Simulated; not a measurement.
# How the lattice of MgO takes up heat

Periclase (MgO, space group Fm3̄m, No. 225), a = 4.204 Å. The phonons behind the curve were computed with r²SCAN by linear response on a 4 × 4 × 4 mesh of wavevectors, at the computed lattice constants.

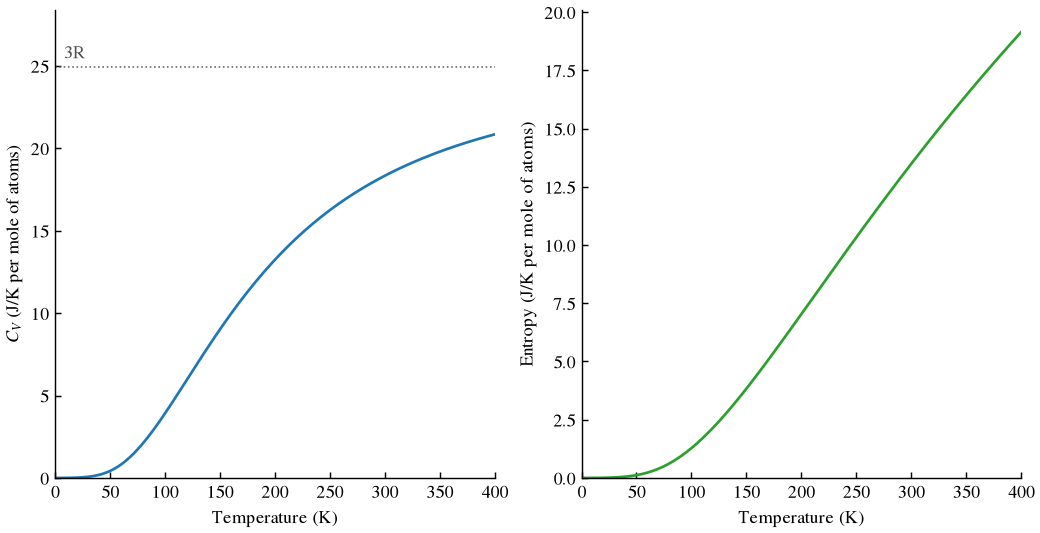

At 300 K the heat capacity is 18.3 J/K per mole of atoms, 73 % of the classical 3R = 24.9. Half of 3R is reached at 190 K. The highest phonon frequency is 719 cm⁻¹, which corresponds to 1035 K: far below that temperature the stiffest modes are hardly excited. The vibrational entropy at 300 K is 13.5 J/K per mole of atoms. All of this is harmonic, at constant volume.

Cost of the run (DFPT phonons, r2SCAN, MgO, 2 atoms, k-mesh 8×8×8, cutoff 500 eV, q-mesh 4×4×4): 3.2 min of wall time on 4 threads of Intel Xeon Platinum 8488C (Sapphire Rapids), shared host.
